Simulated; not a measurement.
# Angle-resolved view of the (210) face of CsCl-type CaCd (slab Ca6Cd5)

How far below the vacuum do the levels of the (210) face of CsCl-type CaCd (slab Ca6Cd5) lie, and where along the normal do they sit?

Main program and level: unnamed code; DFT, PBEsol, plane-wave PAW, default files, scalar-relativistic, in the first sound run; inputs show where later runs differ.

## Step 1: The starting structure

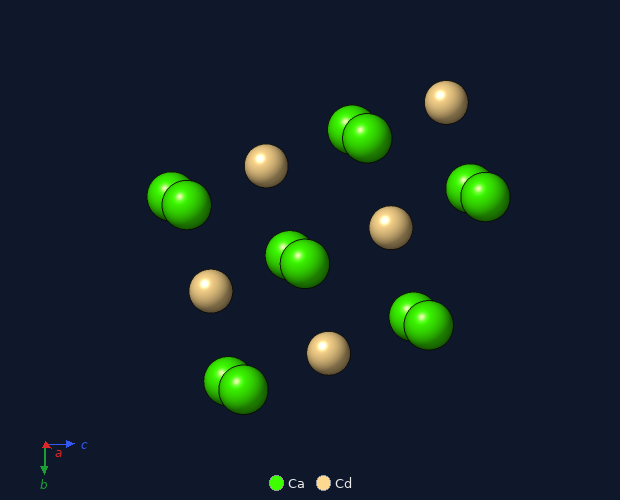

Start, viewed from the side, with the c axis across the page; calcium green, cadmium orange. Some periodic images of atoms are drawn too.

The cell holds 11 atoms: 6 Ca and 5 Cd. Its edges and angles: a = 3.809 Å, b = 8.518 Å, c = 21.518 Å, α = 90.0°, β = 90.0°, γ = 90.0°. It derives from CaCd. How the cell was made: not stoichiometric; both faces alike. Regions: L1, 1 atom (1 Ca); L2, 1 atom (1 Cd); L3, 1 atom (1 Ca); mid, 5 atoms (3 Cd and 2 Ca); rest, 3 atoms (2 Ca and 1 Cd). Vacuum lies along c.

## Step 2: Layer-resolved bands, DOS and potential

The main run: bands along the zone's path, each state's share in the top and middle regions, the DOS and the planar potential.

Contents of input.yaml:

```yaml
crystal:
  lattice:
    - [3.80926031, 0.0, 0.0]
    - [0.0, 8.5177649972, 0.0]
    - [0.0, 0.0, 21.5177649972]
  atoms:
    - { symbol: Ca, position: [1.0, 0.2990869814, 0.6896718626] }
    - { symbol: Cd, position: [0.5, 0.0097838705, 0.6494781945] }
    - { symbol: Ca, position: [1.0, 0.7077336255, 0.6176199318] }
    - { symbol: Cd, position: [0.5, 0.408760851, 0.579169607] }
    - { symbol: Ca, position: [1.0, 0.108760851, 0.539584804] }
    - { symbol: Cd, position: [0.5, 0.808760851, 0.5] }
    - { symbol: Ca, position: [1.0, 0.508760851, 0.460415196] }
    - { symbol: Cd, position: [0.5, 0.208760851, 0.420830393] }
    - { symbol: Ca, position: [1.0, 0.9097880765, 0.3823800682] }
    - { symbol: Cd, position: [0.5, 0.6077378315, 0.3505218055] }
    - { symbol: Ca, position: [1.0, 0.3184347206, 0.3103281374] }
kpoints:
  mp_grid: { grid: [10, 6, 1] }
scf:
  occupations: { method: fermi_dirac, width: 0.05 }
  n_extra_bands: 20
hamiltonian:
  xc: pbesol
  pseudopotentials: { kind: paw }
output:
  forces: true
  write_potential: true
  volumetric_format: []
  dos:
    projected: true
    de: 0.05
    e_range: [-30, 12]
    method: { smearing: { sigma: 0.15, scheme: gaussian } }
  eigenstates:
    kpoints:
      - [0.5, 0.0, 0.0]
      - [0.45833333, 0.0, 0.0]
      - [0.41666667, 0.0, 0.0]
      - [0.375, 0.0, 0.0]
      - [0.33333333, 0.0, 0.0]
      - [0.29166667, 0.0, 0.0]
      # [... 28 more points ...]
      - [0.5, 0.16666667, 0.0]
      - [0.5, 0.08333333, 0.0]
    e_range: [-8.0, 4.0]
    unfold:
      supercell_matrix: [[1, 0, 0], [0, 1, 0], [0, 0, 1]]
      layers:
        axis: 3
        edges: [0.124435, 0.430727, 0.430827, 0.569172, 0.569272, 0.875564]
```

Started as:

```sh
$ dft run input.yaml --threads 8 --pin off --max-ram 20480MiB --backend cpu --events-out ev --progress --plain --runs-dir out
```

Numbers of over 12 decimals in the logs are rounded to 6 here.

The log of the run:

```text
scf.n_extra_bands = 20 over 80 filled bands (N_el = 160.0): the run solves 100 bands
Engine: dft, x86_64-unknown-linux-gnu
Pseudopotentials: kind: paw
Pseudopotential: Ca, paw, valence charge 10, recommended cutoff 420 eV (normal), Ca.paw
Pseudopotential: Cd, paw, valence charge 20, recommended cutoff 420 eV (normal), Cd.paw
Functional definition: PBEsol
  exchange = pbesol_x
  correlation = pbesol_c
Crystal: 11 atoms, lattice volume = 698.174 Å³
Basis set: ecut = 420 eV, 13703 PW (Γ), exchange–correlation on 54×120×288 points (8 copies of the dense FFT grid, shifted against one another)
Bands: 100, of which v1, the nominal top of the filled ones, is band 80 counted from 1 (79 counted from 0)
Symmetry: 4 space group operations
Space group: P2/m (ITA 10), of the structure as read, at distance tolerance 8.9e-5 Å
k-points: 24 of 60
Non-local potential: Ca, projectors of the file, l = 0: 3, l = 1: 2, l = 2: 2
Non-local potential: Cd, projectors of the file, l = 0: 3, l = 1: 2, l = 2: 2, l = 3: 1
PAW form: soft (Blöchl's): semilocal exchange-correlation on the pseudo side does not see the compensation charge
PAW frozen core: Ca, regenerated for the run's functional, and the local potential with it (the file was generated under x = pbe(κ = 0.804, μ = 0.219515), c = pbe(β = 0.066725))
PAW frozen core: Cd, regenerated for the run's functional, and the local potential with it (the file was generated under x = pbe(κ = 0.804, μ = 0.219515), c = pbe(β = 0.066725))
PAW one-centre angular grid: Ca, 110 points (default); XC on 64 Gauss nodes
PAW one-centre angular grid: Cd, 590 points (default); XC on 64 Gauss nodes
Initial density: superposition of atomic densities (neutral atoms: chi_scale 0, normalization atom), corrected by the library's trained network
Initial wavefunctions: pseudopotential atomic-orbital guess
Functional: x = pbesol(κ = 0.804, μ = 0.123457), c = pbesol(β = 0.046)
SCF iter   1: F=—  HF=-51683.688730 eV  |F-HF|=—  |Δ(HF+E_count)|=         —  Δρ=2.83e-3  dr2=1.52e-1  ethr=1.77e-3  ⟨swp⟩=12.2  Hψ=12056  notcnv=0  defer=63
preconditioner: auto → LDOS  [metal: Δε(μ)=0.015 eV  Ē_g=8.225 eV  σ=0.050 eV  W_gap=0.08  n_scr=108 (ndim 8)  ℏωp=11.9 eV  f_vac=0.504  D(μ)=6.55/eV (n_scr^D=22)  β→1.0]
SCF iter   2: F=—  HF=-51683.682829 eV  |F-HF|=—  |Δ(HF+E_count)|=   5.90e-3  Δρ=3.49e-3  dr2=8.72e-2  ethr=9.51e-5  ⟨swp⟩=2.7  Hψ=4893  notcnv=0  defer=187
SCF iter   3: F=—  HF=-51683.659547 eV  |F-HF|=—  |Δ(HF+E_count)|=   2.33e-2  Δρ=4.76e-4  dr2=2.09e-3  ethr=5.45e-5  ⟨swp⟩=2.0  Hψ=4306  notcnv=0  defer=187
SCF iter   4: F=—  HF=-51683.659356 eV  |F-HF|=—  |Δ(HF+E_count)|=   1.91e-4  Δρ=1.36e-4  dr2=2.60e-4  ethr=1.31e-6  ⟨swp⟩=2.0  Hψ=3365  notcnv=0  defer=187
SCF iter   5: F=—  HF=-51683.659375 eV  |F-HF|=—  |Δ(HF+E_count)|=   1.95e-5  Δρ=5.56e-5  dr2=4.97e-5  ethr=1.63e-7  ⟨swp⟩=2.0  Hψ=3537  notcnv=0  defer=187
SCF iter   6: F=—  HF=-51683.659119 eV  |F-HF|=—  |Δ(HF+E_count)|=   2.56e-4  Δρ=1.43e-5  dr2=2.78e-6  ethr=3.11e-8  ⟨swp⟩=2.0  Hψ=3703  notcnv=0  defer=187
SCF iter   7: F=—  HF=-51683.659120 eV  |F-HF|=—  |Δ(HF+E_count)|=   1.17e-6  Δρ=8.15e-6  dr2=4.98e-7  ethr=1.73e-9  ⟨swp⟩=2.0  Hψ=3774  notcnv=0  defer=187
SCF iter   8: F=-51683.659120 eV  HF=-51683.659120 eV  |F-HF|=2.26e-8  |Δ(HF+E_count)|=   3.78e-8  Δρ=3.44e-6  dr2=9.75e-8  ethr=6.25e-11  ⟨swp⟩=21.8  Hψ=19207  notcnv=0
SCF 1 converged in 8 iterations: F = -51683.659120 eV  dr2 = 9.75e-8
  greatest PAW one-centre occupation: 1.000 electrons in one spin orbital (limit 2), on the Cd atom at site 7 (counted from 0), in its partial waves of l = 0
NSCF: frozen V_eff on 36 k-points
WARN: The output density's exchange-correlation potential varies sharply where the density is thin. Do not read a vacuum level from v_tot or v_xc, or from such a field of the output density. On a cell that repeats whose density bears no net charge and no dipole along the vacuum's axis use v_es (v_loc + v_h of the components); under efield.dipole_correction with no amplitude use v_es + v_field, which holds any externa [...]
SCF converged after 8 iterations
Free energy (F): -51683.659120 eV
Harris-Foulkes:  -51683.659120 eV  (|F-HF|=2.26e-8)
Internal energy: -51683.602303 eV  (E = F + TS)
E sigma→0 (E₀):  -51683.630712 eV
Entropy (-TS):   -0.056817 eV (-5.165 meV/atom)
Fermi energy:    2.514753 eV
--- Per-component energies (eV) ---
  E_band       = -4319.500554
  E_kinetic    = 4185.047294
  E_local      = -112936.466100  (includes V_loc(G=0)·N_el)
  E_nonlocal   = 558.796889
  E_hartree    = 54533.369590
  E_xc         = -1688.225928
  E_vxc        = -2121.689314  (∫ρ·V_xc dr)
  E_paw        = -25079.503782  (= ΣΔE_a)
  E_vpaw       = -3071.905752  (= ΣTr[D̂ρ^β])
  E_aug_tail   = 0.000026  (compensation charges beyond the density's cutoff)
  E_ewald      = 28740.957143
  E_core_change = 2.422564  (= ΣΔE_core)
  E_smearing   = -0.056817  (= −TS)
  E_closure    = -0.000000  (closes the sum)
  Σ components = -51683.659120   (vs F -51683.659120, Δ=0.00e0)
--- Forces (eV/Å), atoms counted from 1 ---
  atom   1  Ca    -0.00000000    -0.00729880    -0.01140291
  atom   2  Cd     0.00000000     0.00673153     0.00293294
  atom   3  Ca    -0.00000000    -0.00287427    -0.01080837
  atom   4  Cd    -0.00000000     0.05342467     0.02411878
  atom   5  Ca    -0.00000000    -0.05083407    -0.22234561
  atom   6  Cd     0.00000000     0.00000000     0.00000000
  atom   7  Ca     0.00000000     0.05083407     0.22234561
  atom   8  Cd     0.00000000    -0.05342467    -0.02411878
  atom   9  Ca     0.00000000     0.00287427     0.01080837
  atom  10  Cd    -0.00000000    -0.00673153    -0.00293294
  atom  11  Ca     0.00000000     0.00729880     0.01140291
  max |Σ_I F_I| component: 6.94e-18 eV/Å
--- Band table (eV; the first three rows and the last of 24) ---
  k-point 0: bands = [... 76 lower, 1.1377, 1.4820, 1.9460, 2.6889, 3.1364, 3.1703, 3.5747, 3.7259, ... 16 higher]
  k-point 1: bands = [... 76 lower, 1.2890, 1.4684, 2.1427, 2.6557, 2.9355, 3.2601, 3.4925, 3.5734, ... 16 higher]
  k-point 2: bands = [... 76 lower, 1.5589, 1.8544, 2.1244, 2.5752, 2.8020, 3.1460, 3.1634, 3.4967, ... 16 higher]
  k-point 23: bands = [... 76 lower, 1.3993, 1.5994, 1.9704, 2.0019, 2.2776, 2.5980, 2.6440, 3.2750, ... 16 higher]
```

It took 23 s on 8 threads of Intel Xeon at 2.60GHz (Ice Lake), shared host; peak memory 3.6 GiB.

This step gave:

| Property | Result |
| --- | --- |
| free energy | -51683.6591 eV |
| energy at zero smearing | -51683.6307 eV |
| smearing term TS | 0.05682 eV |
| Fermi energy | 2.515 eV |
| symmetry operations | 4 |
| zero of energy | Fermi level |
| share of occupied states in no projected shell | 0.0582 of the occupied states in the window |
| DOS at the Fermi level | 7.038 states/eV/cell |
| work function, upper face | 2.877 eV |
| work function, lower face | 2.877 eV |

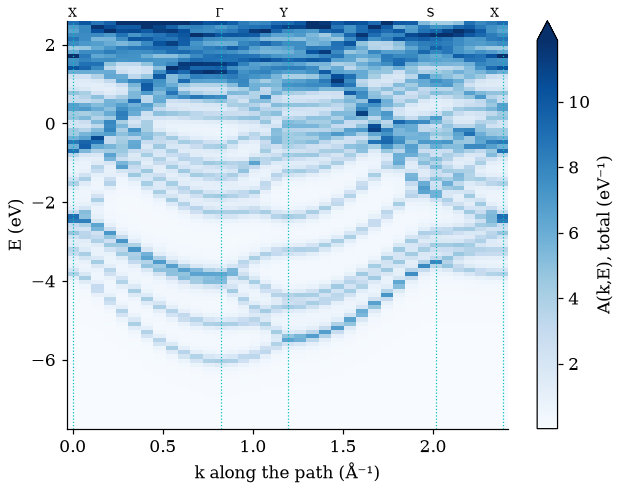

A(k,E), total over k along the path and E. Zero: Fermi level.

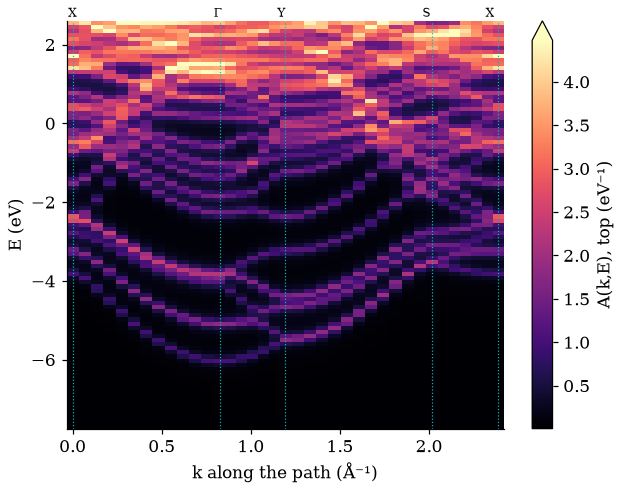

A(k,E), top over k along the path and E. Zero: Fermi level.

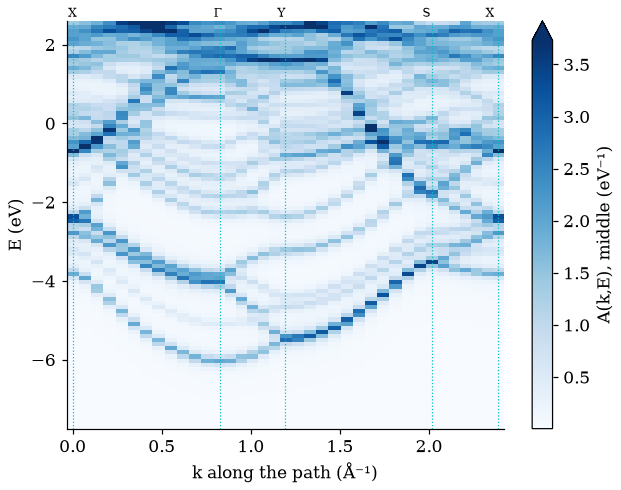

A(k,E), middle over k along the path and E. Zero: Fermi level.

Peaks of A(k,E) at the labelled points: for each region the eleven nearest the zero at most, each over 6 % of that point's highest, and the highest may be left out; weight and spread sum the levels within three half widths or 0.3 eV, so near peaks share levels. Peaks of the spectral function, the first 40 of 132 rows:

| point | weight on | E (eV) | A (1/eV) | weight near the peak | rms spread of levels (eV) |
| --- | --- | --- | --- | --- | --- |
| X | total | -1.5 | 4.295 | 1 | 0 |
| X | total | -0.68 | 8.878 | 4 | 0.117 |
| X | total | -0.46 | 8.957 | 5 | 0.179 |
| X | total | -0.22 | 5.397 | 3 | 0.118 |
| X | total | 0.18 | 5.461 | 3 | 0.112 |
| X | total | 0.4 | 7.846 | 3 | 0.112 |
| X | total | 0.76 | 4.911 | 1 | 0 |
| X | total | 1.42 | 10.7 | 5 | 0.144 |
| X | total | 1.7 | 11.97 | 5 | 0.136 |
| X | total | 2.12 | 8.731 | 4 | 0.132 |
| X | total | 2.4 | 7.394 | 5 | 0.178 |
| X | top | -2.42 | 3.721 | 0.955 | 0.017 |
| X | top | -1.5 | 1.827 | 0.433 | 0 |
| X | top | -0.68 | 2.477 | 1.267 | 0.111 |
| X | top | -0.46 | 3.26 | 1.616 | 0.171 |
| X | top | -0.22 | 1.894 | 1.099 | 0.118 |
| X | top | 0.18 | 1.855 | 1.163 | 0.106 |
| X | top | 0.4 | 3.272 | 1.163 | 0.106 |
| X | top | 0.76 | 2.205 | 0.462 | 0 |
| X | top | 1.42 | 4.415 | 1.971 | 0.14 |
| X | top | 1.7 | 4.732 | 2.067 | 0.138 |
| X | top | 2.12 | 3.214 | 1.359 | 0.124 |
| X | middle | -1.5 | 0.64 | 0.133 | 0 |
| X | middle | -0.7 | 3.984 | 1.464 | 0.116 |
| X | middle | -0.46 | 2.431 | 1.765 | 0.184 |
| X | middle | -0.22 | 1.607 | 0.802 | 0.118 |
| X | middle | 0.18 | 1.749 | 0.673 | 0.122 |
| X | middle | 0.42 | 1.321 | 0.673 | 0.122 |
| X | middle | 0.76 | 0.498 | 0.075 | 0 |
| X | middle | 1.36 | 1.871 | 0.572 | 0.052 |
| X | middle | 1.7 | 2.491 | 0.858 | 0.125 |
| X | middle | 2.12 | 2.287 | 1.277 | 0.142 |
| X | middle | 2.2 | 2.168 | 1.277 | 0.142 |
| Γ | total | -1.84 | 4.342 | 1 | 0 |
| Γ | total | -1.38 | 4.442 | 1 | 0 |
| Γ | total | -1.04 | 4.43 | 1 | 0 |
| Γ | total | -0.56 | 4.28 | 1 | 0 |
| Γ | total | 0.18 | 4.486 | 1 | 0 |
| Γ | total | 0.64 | 8.308 | 2 | 0.017 |
| Γ | total | 1.08 | 6.554 | 4 | 0.107 |

The DOS has structure finer than the step of the table below, so its rows give means over 2 eV, whole bins alone (the curve runs from -25.1 to 2.27 eV). Peaks (eV: height): total -23.0: 37.4, -22.6: 40.2, -22.2: 42.0, -8.5: 126; Cd 4d -8.5: 125; Cd 5s -3.6: 3.45, -0.4: 0.856; Ca 4s -5.0: 1.14, -2.2: 1.74, -1.7: 2.37, -0.9: 3.16.

* holds the states left over by the projection beside any projected weight of its own, shared among the starred shells. The DOS by E, zero at the Fermi level; means over each step; 7 of 8 lines; values in states/eV/cell:

| E (eV) | total | Cd 4d | Cd 5s | Ca 4s | Ca 3d* | Cd 5p* | Ca 4p |
| --- | --- | --- | --- | --- | --- | --- | --- |
| -24 | 4.11 | 0.00123 | 0.00601 | 0.00361 | 0 | 1.9e-5 | 0 |
| -22 | 13.9 | 0.00607 | 0.0256 | 0.0146 | 0 | 8.4e-5 | 0 |
| -20 | 0 | 0 | 0 | 0 | 0 | 0 | 0 |
| -18 | 0 | 0 | 0 | 0 | 0 | 0 | 0 |
| -16 | 0 | 0 | 0 | 0 | 0 | 0 | 0 |
| -14 | 0 | 0 | 0 | 0 | 0 | 0 | 0 |
| -12 | 0 | 0 | 0 | 0 | 0 | 0 | 0 |
| -10 | 0.0194 | 0.0192 | 1.4e-5 | 7.0e-5 | 1.5e-5 | 1.3e-5 | 7.4e-6 |
| -8 | 25.0 | 24.9 | 0.0272 | 0.0411 | 0.0175 | 0.0147 | 0.00798 |
| -6 | 0.741 | 0.00237 | 0.389 | 0.337 | 0.00303 | 0.00319 | 0.00597 |
| -4 | 3.42 | 0.0260 | 2.54 | 0.686 | 0.0720 | 0.0625 | 0.0319 |
| -2 | 2.85 | 0.0139 | 0.855 | 1.44 | 0.289 | 0.245 | 0.00633 |
| 0 | 8.45 | 0.0204 | 0.507 | 1.68 | 3.40 | 2.84 | 0.00474 |

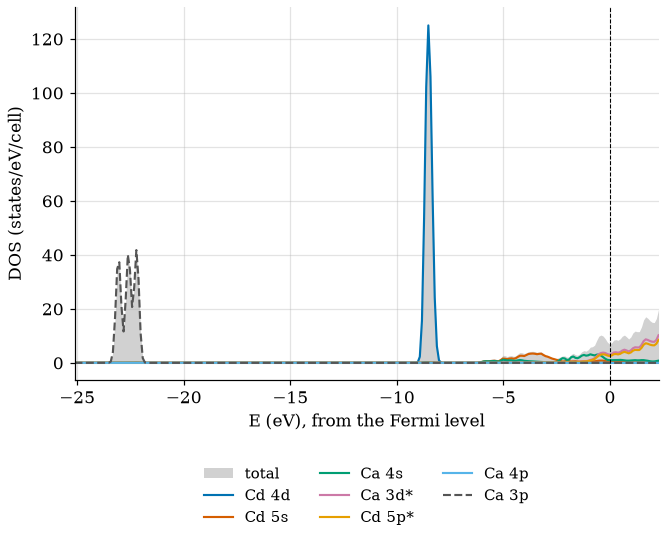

DOS against E.

Simulated valence spectra by photon energy, shown to 13 eV, since a deeper line would dwarf them at some energies; the 100 % can be that line's tail at the edge; this run's widths, added to any smearing of the DOS itself: Gaussian 0.45 eV, Lorentzian 0.2 eV. Intensity against binding energy, zero at the Fermi level; values in % of the maximum within 13 eV:

| binding energy (eV) | 21.2 eV | 100 eV | 600 eV | 1486.7 eV | 5950 eV |
| --- | --- | --- | --- | --- | --- |
| -1 | 0.410 | 0.448 | 0.0462 | 0.0484 | 0.0966 |
| 0 | 10.8 | 11.1 | 0.345 | 0.359 | 1.14 |
| 1 | 7.94 | 9.13 | 0.513 | 0.616 | 2.03 |
| 2 | 2.06 | 2.82 | 0.324 | 0.431 | 1.58 |
| 3 | 1.23 | 2.20 | 0.469 | 0.718 | 3.38 |
| 4 | 0.829 | 2.07 | 0.597 | 0.892 | 3.98 |
| 5 | 0.530 | 1.25 | 0.473 | 0.629 | 2.22 |
| 6 | 0.525 | 0.721 | 0.507 | 0.558 | 1.05 |
| 7 | 1.25 | 1.25 | 1.25 | 1.27 | 1.32 |
| 8 | 22.9 | 20.1 | 23.6 | 24.3 | 24.7 |
| 9 | 29.9 | 32.7 | 29.2 | 28.3 | 27.9 |
| 10 | 1.34 | 1.42 | 1.33 | 1.32 | 1.32 |
| 11 | 0.453 | 0.513 | 0.454 | 0.450 | 0.454 |
| 12 | - | 0.295 | 0.233 | 0.230 | 0.234 |

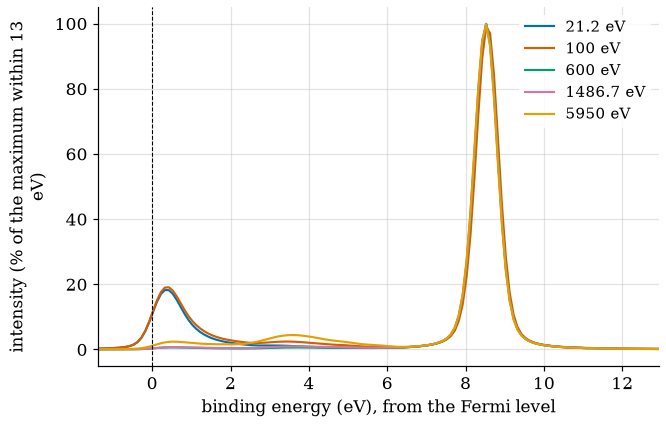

Intensity, plotted against binding energy.

Maxima picked by a test of local sharpness, so broad peaks and shoulders can be missing; peaks within 0.45 eV of a curve's cut are left out. Valence peaks, by row:

```csv
photon energy (eV),binding energy (eV),height (% of the maximum within 13 eV),main shell,its share (%)
21.2,8.55,100,Cd 4d,99.67
21.2,0.35,18.39,Ca 3d*,94.54
100,23.05,225.8,Ca 3p,99.98
100,8.55,100,Cd 4d,99.58
100,0.4,19.21,Ca 3d*,90.89
600,22.95,26.38,Ca 3p,99.88
600,8.55,100,Cd 4d,99.97
1487,22.55,19.22,Ca 3p,99.77
1487,8.5,100,Cd 4d,99.96
5950,22.5,19.51,Ca 3p,99.45
5950,8.5,100,Cd 4d,99.84
5950,3.6,4.434,Cd 5s,91.3
```

The planar mean, electrostatic potential oscillates, so the rows of the table below give means over windows of 1 Å about each position, cut where the curve ends. Its maxima inside the range that stand out by 2 % of the span (Å: eV): 7.3: -4.16, 9.1: -3.54, 10.8: -3.36, 12.4: -3.54, 14.2: -4.16. Its minima: 7.0: -4.34, 8.2: -5.43, 9.9: -4.51, 11.7: -4.51, 13.3: -5.43, 14.5: -4.34.

From the Fermi level. Table of planar mean, electrostatic potential by z; means over each step:

| z (Å) | planar mean, electrostatic potential (eV) |
| --- | --- |
| 0 | 2.88 |
| 1 | 2.88 |
| 2 | 2.88 |
| 3 | 2.87 |
| 4 | 2.80 |
| 5 | 2.38 |
| 6 | -0.0855 |
| 7 | -3.99 |
| 8 | -5.00 |
| 9 | -3.95 |
| 10 | -4.24 |
| 11 | -3.78 |
| 12 | -4.06 |
| 13 | -4.70 |
| 14 | -4.50 |
| 15 | -2.60 |
| 16 | 1.61 |
| 17 | 2.67 |
| 18 | 2.85 |
| 19 | 2.87 |
| 20 | 2.88 |
| 21 | 2.88 |

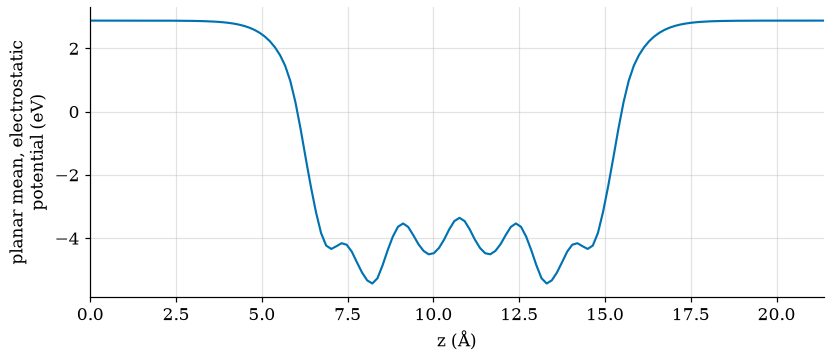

Planar mean, electrostatic potential against z.

Broadened DOS, unweighted empty DOS against E, zero at the Fermi level; read off at these points:

```
E (eV)  broadened DOS, unweighted empty DOS (states/eV/cell)
 -0.93                                                8.8e-5
 -0.72                                               0.00338
 -0.53                                                0.0605
 -0.33                                                 0.517
 -0.12                                                  2.20
 -0.03                                                  3.60
  0.07                                                  5.14
  0.28                                                  7.65
  0.47                                                  8.95
  0.68                                                  9.53
  0.88                                                  9.96
  1.07                                                  10.8
  1.27                                                  12.1
  1.48                                                  13.8
  1.68                                                  15.3
```

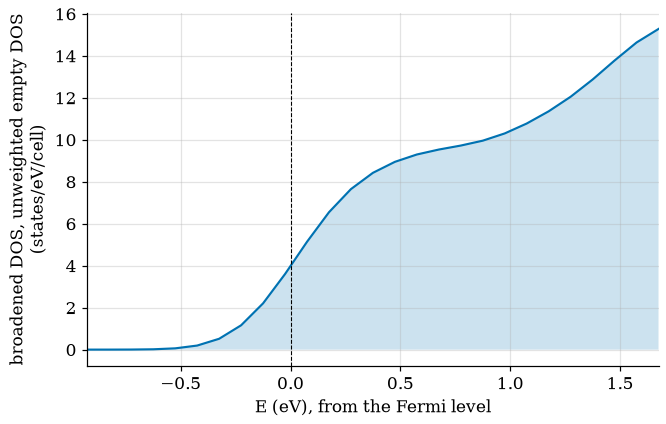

Broadened DOS, unweighted empty DOS, plotted against E.

Recipe: projected DOS times atomic cross section and asymmetry factor (unpolarised light, 54.7° from the beam), occupied states only, Fermi edge at 300 K, a Lorentzian width of 0.2 eV growing by 0 eV per eV of binding energy, and a resolution of 0.45 eV. Each atom is damped by exp[−depth/(λ cos θ)], θ = 75° from the normal, λ from the universal curve. Curves are cut 10 eV under the photon energy, above any shell that the free atom's threshold puts out of reach, or at the lower edge of the window: 11.2 eV at 21.2 eV, 25.1 eV at 100 eV, 25.1 eV at 600 eV, 25.1 eV at 1486.7 eV and 25.1 eV at 5950 eV. A star in tables and legends marks shells that hold the states left over by the projection (5.8 % of the filled ones), a stand-in for orbitals that the files don't project on. Matrix elements of the solid and inelastic losses aren't modelled, nor non-dipole terms, which matter above 3 keV.

[end of part 1 of 2]

[Logs are printed without paths, hosts, clocks, repeated set-up lines and the standing remarks that a program may print on its own settings, such as how far it seeks lower states.]

[Hosts, paths, dates, database ids (printed as entryN), source tags and the programs' standing remarks are cut or masked in the printed files.]

[Maps of the electrostatic potential energy from the program leave out the sawtooth potential of an applied field or a dipole correction, so their vacuum need not be flat; work functions include it.]
